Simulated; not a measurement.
System: SnAs (slab), 6 atoms in the cell.

```yaml
crystal:
  lattice:
    - [4.01255, 0.00000, 0.00000]
    - [-2.00627, 3.47497, 0.00000]
    - [0.00000, 0.00000, 32.11284]
  atoms:
    - { symbol: As, position: [0.46496, 0.53504, 0.51563] }
    - { symbol: Sn, position: [0.78737, 0.21263, 0.56338] }
    - { symbol: As, position: [0.12791, 0.87209, 0.61931] }
    - { symbol: Sn, position: [0.46021, 0.53979, 0.66735] }
    - { symbol: As, position: [0.79035, 0.20965, 0.72695] }
    - { symbol: Sn, position: [0.12495, 0.87505, 0.77378] }
```

Computed with an electronic-structure code: DFT PBEsol, scalar-relativistic, plane waves, PAW, no spin polarisation, 9×9×1 k mesh, 420 eV cutoff.

What does the potential across the slab give for the work function?

The work function is 4.57 eV at the right face and 5.46 eV at the left. The vacuum level is 0.89 eV higher at the left than at the right, so the slab carries a dipole along its normal; the ramp in the vacuum, at or near the edge of the plot, is the dipole correction that keeps each side flat. The outermost atoms are 8.3 Å apart, which leaves 23.8 Å of vacuum in a cell 32.1 Å high.

The atoms aren't at rest in this cell (largest force 0.9 eV/Å), so the relaxed material can differ.

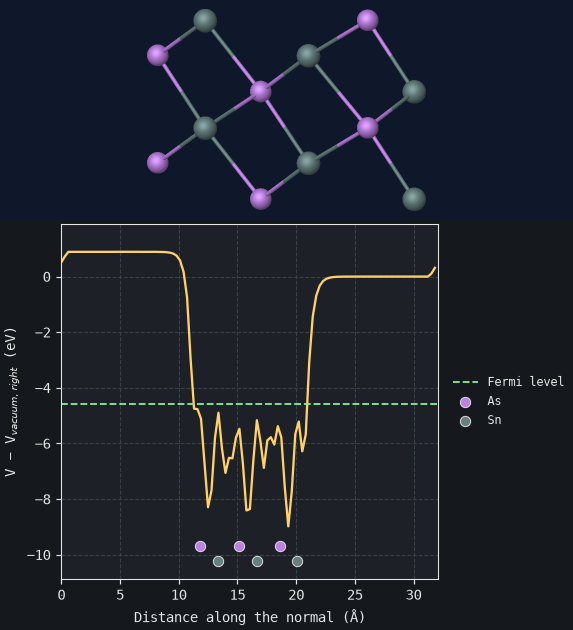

Plane-averaged electrostatic potential energy of an electron across the slab; circles at the bottom mark the heights of the atoms. The structure is drawn too.

The PBEsol single point behind this (6 atoms in its input) took 14 s of wall time on 4 threads of Intel Xeon Platinum 8375C (Ice Lake), with a peak memory of 1.1 GiB. Command: `dft run input.yaml --threads 4 --pin off --max-ram 10240MiB --backend cpu --events-out ev --progress --plain --runs-dir out`. The host was shared, and the program was a development build.
